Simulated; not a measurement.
**Geometry relaxation, with input and output: C3H5S (charge +1) (part 1 of 3)**

C3H5S, charge +1, SMILES C=C([CH2+])S, computed with RKS PBE0-D4/def2-TZVP.

Figures and captions count atoms from 1; the log counts them from 0 in places.

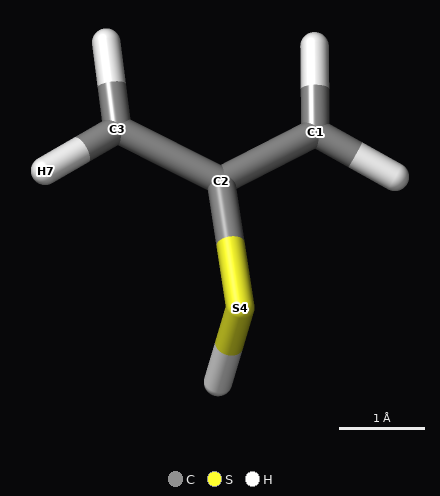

Figure 1. The structure as given in the input (stick view, seen at a tilt; atoms are numbered from 1 in the order of the input). Bond lengths as drawn: C–C 1.37 Å, C–H 1.08 Å, C–S 1.81 Å and H–S 1.34 Å.

## Input file
```yaml
crystal:
  periodic: [false, false, false]
  atoms:
    - {symbol: C, position_ang: [-0.308460, 0.595890, -1.147850]}
    - {symbol: C, position_ang: [-0.086150, -0.062630, 0.037720]}
    - {symbol: C, position_ang: [1.153780, -0.450150, 0.487890]}
    - {symbol: S, position_ang: [-1.529350, -0.760090, 0.882440]}
    - {symbol: H, position_ang: [0.501110, 0.792340, -1.838830]}
    - {symbol: H, position_ang: [-1.302210, 0.888150, -1.456320]}
    - {symbol: H, position_ang: [1.279550, -0.959660, 1.432400]}
    - {symbol: H, position_ang: [2.038690, -0.310170, -0.118960]}
    - {symbol: H, position_ang: [-1.746960, 0.266310, 1.721500]}
basis:
  gaussian: {orbitals: def2-TZVP}
total_charge: 1
hamiltonian: {xc: pbe0, dispersion: d4}
relax: {f_tol: 0.005, max_steps: 200}
```

Machine: 2 threads of Arm Neoverse V1, 95 GiB of memory available, shared host.

Command:
```bash
dft run in.yaml --threads 2 --pin off --events-out ev --progress --plain --max-ram 4352MiB
```

## The program's output
```
Functional definition: PBE0
  name "PBE0"
  cite "Adamo & Barone, J. Chem. Phys. 110, 6158 (1999) doi:10.1063/1.478522"
  cite "Perdew, Burke & Ernzerhof, Phys. Rev. Lett. 77, 3865 (1996) doi:10.1103/PhysRevLett.77.3865"
  parent pbe
  parameter a = 0.25
  parameter kappa = 0.804
  parameter beta = 0.06672455060314922
  exchange = (1 - a)*pbe_x(kappa = kappa, mu = beta*pi^2/3) + a*exact_x
  correlation = pbe_c(beta = beta)
1031 factors; their error is unknown
mean field evaluation 1: about -13977.9999 eV, gradient 9.8e1 eV
mean field evaluation 2: about -13747.3638 eV, gradient 2.9e2 eV
mean field evaluation 4: about -14009.7764 eV, gradient 2.3e1 eV
mean field evaluation 8: about -14011.4479 eV, gradient 1.7e-1 eV
mean field evaluation 16: about -14011.4514 eV, gradient 1.7e-3 eV
mean field -14011.45135674 eV, -514.9113400574 hartree, gradient 2.2e-5 eV, S^2 0.000000; 0 other end points of the search recorded, 0 dependent functions left out
the calculation of the forces begins
reference -14011.45138450 eV, -514.9113410776 hartree; 19, 19 occupied and 141, 141 virtual orbitals, 1031 factors
relax step   1: F+E_penalty+E_count = -14011.58256627 eV  Δ(F+E_penalty+E_count) = +0.000e0 eV  max|allowed force component| = 1.232e0 eV/Å  Δτ_max = 0.0000 Å  (33 SCF iters, accepted)
these checks for a lower state are left out or cut short: starts, cluster_reference, orbital_swaps, neighbouring_geometries, increment
1031 factors; their error is unknown
mean field -14011.47019154 eV, -514.9120322236 hartree, gradient 7.6e-5 eV, S^2 0.000000; 0 other end points of the search recorded, 0 dependent functions left out
[... from here on the field's lines of each further geometry are left out, up to the last ...]
relax step   2: F+E_penalty+E_count = -14011.60134352 eV  Δ(F+E_penalty+E_count) = -1.878e-2 eV  max|allowed force component| = 7.954e-1 eV/Å  Δτ_max = 0.0761 Å  (35 SCF iters, accepted)
relax step   3: F+E_penalty+E_count = -14011.63999358 eV  Δ(F+E_penalty+E_count) = -3.865e-2 eV  max|allowed force component| = 5.074e-1 eV/Å  Δτ_max = 0.0713 Å  (34 SCF iters, accepted)
relax step   4: F+E_penalty+E_count = -14011.63661546 eV  Δ(F+E_penalty+E_count) = +3.378e-3 eV  max|allowed force component| = 5.618e-1 eV/Å  Δτ_max = 0.1107 Å  (40 SCF iters, rejected (line search))
relax step   5: F+E_penalty+E_count = -14011.65467620 eV  Δ(F+E_penalty+E_count) = -1.468e-2 eV  max|allowed force component| = 1.683e-1 eV/Å  Δτ_max = 0.0553 Å  (36 SCF iters, accepted)
relax step   6: F+E_penalty+E_count = -14011.65524105 eV  Δ(F+E_penalty+E_count) = -5.648e-4 eV  max|allowed force component| = 1.459e-1 eV/Å  Δτ_max = 0.0779 Å  (36 SCF iters, accepted)
relax step   7: F+E_penalty+E_count = -14011.66010860 eV  Δ(F+E_penalty+E_count) = -4.868e-3 eV  max|allowed force component| = 1.006e-1 eV/Å  Δτ_max = 0.1239 Å  (35 SCF iters, accepted)
relax step   8: F+E_penalty+E_count = -14011.66516477 eV  Δ(F+E_penalty+E_count) = -5.056e-3 eV  max|allowed force component| = 1.095e-1 eV/Å  Δτ_max = 0.0836 Å  (36 SCF iters, accepted)
relax step   9: F+E_penalty+E_count = -14011.66208639 eV  Δ(F+E_penalty+E_count) = +3.078e-3 eV  max|allowed force component| = 1.019e0 eV/Å  Δτ_max = 0.1950 Å  (42 SCF iters, rejected (line search))
relax step  10: F+E_penalty+E_count = -14011.67494733 eV  Δ(F+E_penalty+E_count) = -9.783e-3 eV  max|allowed force component| = 1.525e-1 eV/Å  Δτ_max = 0.0975 Å  (35 SCF iters, accepted)
relax step  11: F+E_penalty+E_count = -14011.68512718 eV  Δ(F+E_penalty+E_count) = -1.018e-2 eV  max|allowed force component| = 3.837e-1 eV/Å  Δτ_max = 0.0986 Å  (36 SCF iters, accepted)
relax step  12: F+E_penalty+E_count = -14011.70712130 eV  Δ(F+E_penalty+E_count) = -2.199e-2 eV  max|allowed force component| = 4.589e-1 eV/Å  Δτ_max = 0.1500 Å  (41 SCF iters, accepted)
relax step  13: F+E_penalty+E_count = -14011.74658805 eV  Δ(F+E_penalty+E_count) = -3.947e-2 eV  max|allowed force component| = 4.032e-1 eV/Å  Δτ_max = 0.2000 Å  (36 SCF iters, accepted)
relax step  14: F+E_penalty+E_count = -14011.62374858 eV  Δ(F+E_penalty+E_count) = +1.228e-1 eV  max|allowed force component| = 2.250e0 eV/Å  Δτ_max = 0.2000 Å  (41 SCF iters, rejected (line search))
relax step  15: F+E_penalty+E_count = -14011.76568455 eV  Δ(F+E_penalty+E_count) = -1.910e-2 eV  max|allowed force component| = 3.719e-1 eV/Å  Δτ_max = 0.0991 Å  (35 SCF iters, accepted)
relax step  16: F+E_penalty+E_count = -14011.78171470 eV  Δ(F+E_penalty+E_count) = -1.603e-2 eV  max|allowed force component| = 1.764e-1 eV/Å  Δτ_max = 0.0999 Å  (34 SCF iters, accepted)
relax step  17: F+E_penalty+E_count = -14011.79607813 eV  Δ(F+E_penalty+E_count) = -1.436e-2 eV  max|allowed force component| = 5.161e-2 eV/Å  Δτ_max = 0.1498 Å  (34 SCF iters, accepted)
relax step  18: F+E_penalty+E_count = -14011.79778695 eV  Δ(F+E_penalty+E_count) = -1.709e-3 eV  max|allowed force component| = 2.597e-2 eV/Å  Δτ_max = 0.0652 Å  (33 SCF iters, accepted)
relax step  19: F+E_penalty+E_count = -14011.79812178 eV  Δ(F+E_penalty+E_count) = -3.348e-4 eV  max|allowed force component| = 1.982e-2 eV/Å  Δτ_max = 0.0161 Å  (35 SCF iters, accepted)
relax step  20: F+E_penalty+E_count = -14011.79818404 eV  Δ(F+E_penalty+E_count) = -6.226e-5 eV  max|allowed force component| = 1.488e-2 eV/Å  Δτ_max = 0.0131 Å  (35 SCF iters, accepted)
relax step  21: F+E_penalty+E_count = -14011.79822677 eV  Δ(F+E_penalty+E_count) = -4.273e-5 eV  max|allowed force component| = 1.899e-3 eV/Å  Δτ_max = 0.0065 Å  (35 SCF iters, accepted)
relax step  22: F+E_penalty+E_count = -14011.79823788 eV  Δ(F+E_penalty+E_count) = -1.111e-5 eV  max|allowed force component| = 1.037e-2 eV/Å  Δτ_max = 0.0064 Å  (35 SCF iters, accepted)
relax step  23: F+E_penalty+E_count = -14011.79828183 eV  Δ(F+E_penalty+E_count) = -4.395e-5 eV  max|allowed force component| = 3.032e-2 eV/Å  Δτ_max = 0.0192 Å  (34 SCF iters, accepted)
relax step  24: F+E_penalty+E_count = -14011.78576838 eV  Δ(F+E_penalty+E_count) = +1.251e-2 eV  max|allowed force component| = 5.771e-1 eV/Å  Δτ_max = 0.1981 Å  (39 SCF iters, rejected (line search))
relax step  25: F+E_penalty+E_count = -14011.79987224 eV  Δ(F+E_penalty+E_count) = -1.590e-3 eV  max|allowed force component| = 3.460e-2 eV/Å  Δτ_max = 0.0990 Å  (32 SCF iters, accepted)
relax step  26: F+E_penalty+E_count = -14011.80055295 eV  Δ(F+E_penalty+E_count) = -6.807e-4 eV  max|allowed force component| = 7.403e-2 eV/Å  Δτ_max = 0.0427 Å  (33 SCF iters, accepted)
relax step  27: F+E_penalty+E_count = -14011.79972396 eV  Δ(F+E_penalty+E_count) = +8.290e-4 eV  max|allowed force component| = 2.500e-1 eV/Å  Δτ_max = 0.0724 Å  (33 SCF iters, rejected (line search))
relax step  28: F+E_penalty+E_count = -14011.80202261 eV  Δ(F+E_penalty+E_count) = -1.470e-3 eV  max|allowed force component| = 6.860e-2 eV/Å  Δτ_max = 0.0362 Å  (33 SCF iters, accepted)
relax step  29: F+E_penalty+E_count = -14011.80541393 eV  Δ(F+E_penalty+E_count) = -3.391e-3 eV  max|allowed force component| = 9.343e-2 eV/Å  Δτ_max = 0.0717 Å  (32 SCF iters, accepted)
relax step  30: F+E_penalty+E_count = -14011.80266286 eV  Δ(F+E_penalty+E_count) = +2.751e-3 eV  max|allowed force component| = 3.575e-1 eV/Å  Δτ_max = 0.1113 Å  (32 SCF iters, rejected (line search))
relax step  31: F+E_penalty+E_count = -14011.80909824 eV  Δ(F+E_penalty+E_count) = -3.684e-3 eV  max|allowed force component| = 1.110e-1 eV/Å  Δτ_max = 0.0557 Å  (32 SCF iters, accepted)
relax step  32: F+E_penalty+E_count = -14011.81342566 eV  Δ(F+E_penalty+E_count) = -4.327e-3 eV  max|allowed force component| = 1.341e-1 eV/Å  Δτ_max = 0.0549 Å  (32 SCF iters, accepted)
relax step  33: F+E_penalty+E_count = -14011.82002063 eV  Δ(F+E_penalty+E_count) = -6.595e-3 eV  max|allowed force component| = 2.494e-1 eV/Å  Δτ_max = 0.0834 Å  (32 SCF iters, accepted)
relax step  34: F+E_penalty+E_count = -14011.82759623 eV  Δ(F+E_penalty+E_count) = -7.576e-3 eV  max|allowed force component| = 5.065e-1 eV/Å  Δτ_max = 0.1224 Å  (32 SCF iters, accepted)
relax step  35: F+E_penalty+E_count = -14011.86087211 eV  Δ(F+E_penalty+E_count) = -3.328e-2 eV  max|allowed force component| = 6.610e-1 eV/Å  Δτ_max = 0.1898 Å  (38 SCF iters, accepted)
relax step  36: F+E_penalty+E_count = -14011.89780051 eV  Δ(F+E_penalty+E_count) = -3.693e-2 eV  max|allowed force component| = 1.146e0 eV/Å  Δτ_max = 0.1949 Å  (37 SCF iters, accepted)
relax step  37: F+E_penalty+E_count = -14011.97635531 eV  Δ(F+E_penalty+E_count) = -7.855e-2 eV  max|allowed force component| = 1.238e0 eV/Å  Δτ_max = 0.2000 Å  (36 SCF iters, accepted)
relax step  38: F+E_penalty+E_count = -14012.05492414 eV  Δ(F+E_penalty+E_count) = -7.857e-2 eV  max|allowed force component| = 1.825e0 eV/Å  Δτ_max = 0.1952 Å  (37 SCF iters, accepted)
relax step  39: F+E_penalty+E_count = -14012.14594519 eV  Δ(F+E_penalty+E_count) = -9.102e-2 eV  max|allowed force component| = 1.799e0 eV/Å  Δτ_max = 0.1507 Å  (31 SCF iters, accepted)
relax step  40: F+E_penalty+E_count = -14012.28445919 eV  Δ(F+E_penalty+E_count) = -1.385e-1 eV  max|allowed force component| = 1.003e0 eV/Å  Δτ_max = 0.0766 Å  (31 SCF iters, accepted)
relax step  41: F+E_penalty+E_count = -14012.29595413 eV  Δ(F+E_penalty+E_count) = -1.149e-2 eV  max|allowed force component| = 1.775e0 eV/Å  Δτ_max = 0.0587 Å  (32 SCF iters, accepted)
relax step  42: F+E_penalty+E_count = -14012.37864200 eV  Δ(F+E_penalty+E_count) = -8.269e-2 eV  max|allowed force component| = 7.755e-1 eV/Å  Δτ_max = 0.0999 Å  (31 SCF iters, accepted)
relax step  43: F+E_penalty+E_count = -14012.41876729 eV  Δ(F+E_penalty+E_count) = -4.013e-2 eV  max|allowed force component| = 1.884e-1 eV/Å  Δτ_max = 0.1559 Å  (36 SCF iters, accepted)
relax step  44: F+E_penalty+E_count = -14012.42437082 eV  Δ(F+E_penalty+E_count) = -5.604e-3 eV  max|allowed force component| = 1.250e-1 eV/Å  Δτ_max = 0.0354 Å  (32 SCF iters, accepted)
relax step  45: F+E_penalty+E_count = -14012.42513233 eV  Δ(F+E_penalty+E_count) = -7.615e-4 eV  max|allowed force component| = 1.308e-2 eV/Å  Δτ_max = 0.0094 Å  (32 SCF iters, accepted)
relax step  46: F+E_penalty+E_count = -14012.42515060 eV  Δ(F+E_penalty+E_count) = -1.827e-5 eV  max|allowed force component| = 1.204e-2 eV/Å  Δτ_max = 0.0048 Å  (32 SCF iters, accepted)
the calculation of the forces begins
reference -14012.30437593 eV, -514.9426879346 hartree; 19, 19 occupied and 141, 141 virtual orbitals, 1031 factors
relax step  47: F+E_penalty+E_count = -14012.42516293 eV  Δ(F+E_penalty+E_count) = -1.233e-5 eV  max|allowed force component| = 3.387e-3 eV/Å  Δτ_max = 0.0012 Å  (32 SCF iters, accepted)
```

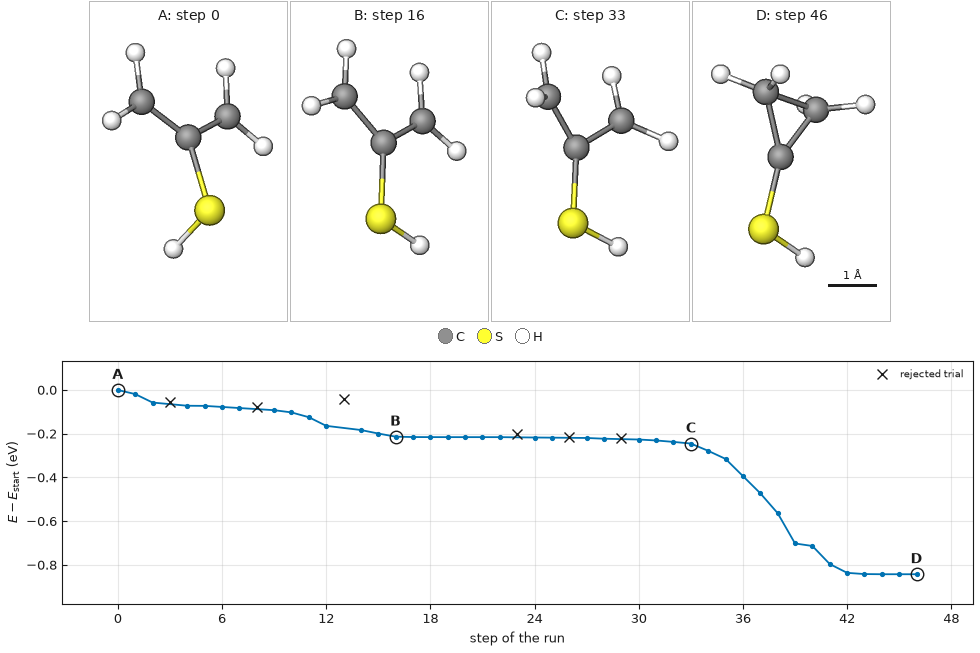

Figure 2. Frames of the relaxation (ball-and-stick view, seen at a tilt) above the curves, on which the letters mark them (the first geometry is step 0 here and step 1 in the log).

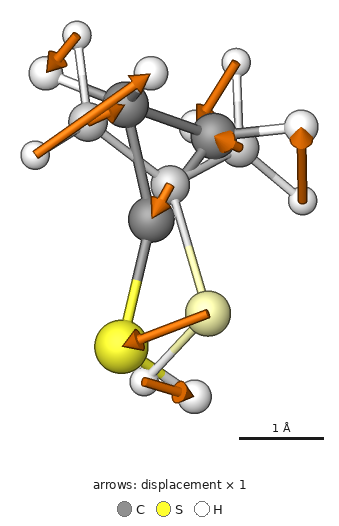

Figure 3. Start (faint) and end (solid) with the displacements as orange arrows, at true length (ball-and-stick view, seen at a tilt). The two geometries are laid on each other by the best rigid fit. The atom that moves furthest after the best rigid fit is H7 (1.71 Å). Largest moves by element: H 1.71 Å, S 1.18 Å, C 0.53 Å. Distances before and after: C1–C3 2.431 → 1.519 Å, C2–S4 1.812 → 1.611 Å, C1–C2 1.374 → 1.445 Å, S4–H9 1.343 → 1.356 Å. New bonds form: C1–C3 (2.43 → 1.52 Å). Among the angles that change: C1–C2–C3 124.3° → 63.4°, C1–C2–S4 117.2° → 151.9°, C3–C2–S4 117.2° → 144.7°. Over 46 geometry steps the energy falls by 0.843 eV. Largest force component: 1.2 eV/Å at the start, 0.0034 eV/Å at the end. The line search rejected the trial steps at points 3, 8, 13, 23, 26, 29 (counted from 0) and went back. (Atoms are counted from 1 in the order of the input.)

```
1031 factors; their error is unknown
mean field -14012.30434804 eV, -514.9426869094 hartree, gradient 2.5e-5 eV, S^2 0.000000; 1 other end points of the search recorded, 0 dependent functions left out
the calculation of the forces begins
reference -14012.30437593 eV, -514.9426879346 hartree; 19, 19 occupied and 141, 141 virtual orbitals, 1031 factors
Total energy: -14012.42519082 eV, -514.9471277999 hartree
Atom 0 at     0.020569     0.227702    -0.905723 Å, force     0.001692    -0.002636    -0.000315 eV/Å
Atom 1 at    -0.265976    -0.011791     0.489849 Å, force    -0.000634     0.003387     0.001555 eV/Å
Atom 2 at     1.024299    -0.449915     0.010456 Å, force    -0.001491    -0.001395     0.000321 eV/Å
Atom 3 at    -1.230276     0.072526     1.778008 Å, force     0.001297    -0.000683    -0.000965 eV/Å
Atom 4 at     0.187841     1.260189    -1.205196 Å, force    -0.001773     0.000060     0.001206 eV/Å
Atom 5 at    -0.525601    -0.371858    -1.630962 Å, force     0.000768     0.000797    -0.000046 eV/Å
Atom 6 at     1.182020    -1.522847    -0.076597 Å, force     0.000449     0.000256    -0.000616 eV/Å
Atom 7 at     1.894351     0.108543     0.349247 Å, force    -0.000354     0.000020    -0.000478 eV/Å
Atom 8 at    -2.287227     0.687442     1.190909 Å, force     0.000046     0.000194    -0.000662 eV/Å
Dipole moment:    -0.121770     0.089065    -0.137247 e Å
```

## Trajectory as extended XYZ (Å, eV, eV/Å), 47 frames, from step=1 to step=47
```
9
Properties=species:S:1:pos:R:3:forces:R:3 step=1 energy=-14011.58257
C    -0.3085    0.5959   -1.1479    0.5685  -0.1544  -0.0839
C    -0.0862   -0.0626    0.0377   -1.2325  -0.4627   0.8322
C     1.1538   -0.4501    0.4879    0.1191   0.1450  -0.5689
S    -1.5293   -0.7601    0.8824    0.3641   0.0846  -0.2715
H     0.5011    0.7923   -1.8388    0.2236   0.0824  -0.1188
H    -1.3022    0.8881   -1.4563   -0.1878   0.0967   0.0752
H     1.2795   -0.9597    1.4324   -0.0617   0.0073   0.2268
H     2.0387   -0.3102   -0.1190    0.2053   0.1039  -0.1512
H    -1.7470    0.2663    1.7215    0.0014   0.0972   0.0602
9
Properties=species:S:1:pos:R:3:forces:R:3 step=2 energy=-14011.60134
C    -0.3028    0.5450   -1.1597    0.2774   0.6961   0.1427
C    -0.1186   -0.1158    0.0328   -0.7954  -0.7341   0.2480
C     1.1379   -0.4885    0.4516    0.3251   0.6952   0.2206
S    -1.5552   -0.7790    0.8924    0.2498   0.1151  -0.1479
H     0.5374    0.7856   -1.8105   -0.0221  -0.2183  -0.0782
H    -1.2778    0.9540   -1.4311    0.1034  -0.2517  -0.0191
H     1.3000   -0.8897    1.4543   -0.0903  -0.1258  -0.2499
H     2.0223   -0.2785   -0.1496   -0.0618  -0.2030  -0.1202
H    -1.7433    0.2668    1.7197    0.0140   0.0265   0.0039
9
Properties=species:S:1:pos:R:3:forces:R:3 step=3 energy=-14011.63999
C    -0.2865    0.5528   -1.1378    0.0373   0.4012   0.0763
C    -0.1413   -0.1232    0.0491   -0.4568  -0.5074   0.0835
C     1.1297   -0.4621    0.4453    0.1597   0.3320   0.2262
S    -1.5647   -0.7943    0.8929    0.1317   0.1303  -0.0346
H     0.5722    0.7327   -1.7778    0.0117  -0.0333  -0.1361
H    -1.2462    0.9757   -1.4264    0.0193  -0.1127  -0.0913
H     1.3173   -0.8591    1.4407    0.0194  -0.1181  -0.0989
H     1.9783   -0.2736   -0.2054    0.0953  -0.1009  -0.0460
H    -1.7589    0.2511    1.7195   -0.0176   0.0089   0.0210
```

Time and hardware: the PBE0-D4/def2-TZVP relaxation behind this (9 atoms in its input) took 2.8 min of wall time on 2 threads of Arm Neoverse V1. The machine was shared with other jobs. The program was a development build.
